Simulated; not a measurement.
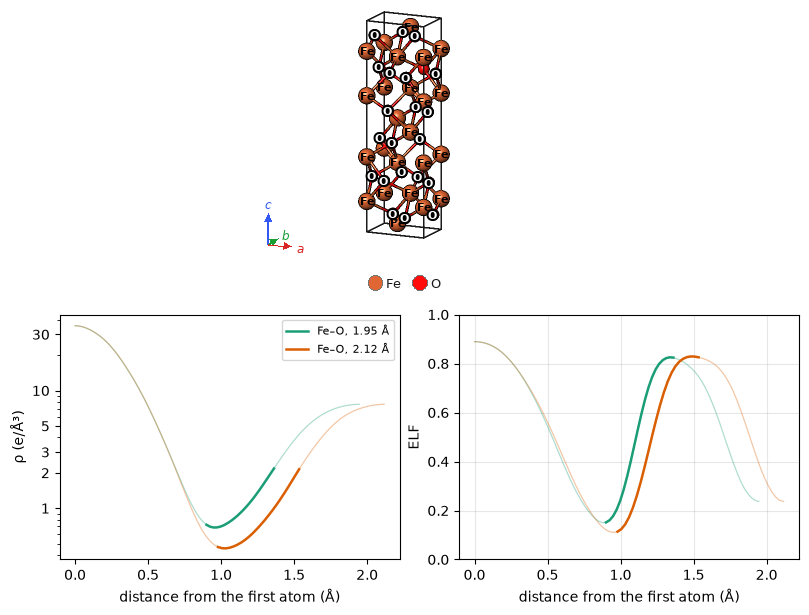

The picture shows: Fe$_{2}$O$_{3}$. Valence electron density and ELF along straight lines between neighbouring atoms. Thin, pale parts lie inside the atomic spheres. The structure is drawn too.

Space group R-3c; not relaxed (largest force 0.9 eV/Å); computed pressure about −13 GPa in this cell; the SCF solution may not be the lowest one; the program warned that another magnetic order may lie lower; spin-polarised.

All numbers below come from an electronic-structure code Kohn-Sham DFT of a periodic cell, PBEsol, built-in PAW.

In a PAW calculation such maps are meaningful between the atoms, not at the nuclei.

What can be read from the curves?

Answer. Fe–O (1.95 Å): the density is about 0.69 e/Å³ at the midpoint; the ELF peaks at about 0.85 in the valence shell of O, 0.6 Å from its nucleus, and is about 0.20 at the midpoint (no shared electron pair shows on this line).
Fe–O (2.12 Å): the density is about 0.46 e/Å³ at the midpoint; the ELF peaks at about 0.85 in the valence shell of O, 0.6 Å from its nucleus, and is about 0.15 at the midpoint (no shared electron pair shows on this line).

Timing: the PBEsol band structure behind this (10 atoms in its input) needed 70 s of wall time on 2 threads of Arm Neoverse V2, with a peak memory of 0.85 GiB. Command: `dft run input.yaml --threads 2 --pin off --max-ram 5120MiB --backend cpu --events-out ev --progress --plain --runs-dir out`. The host was shared with other jobs. The program was a development build.
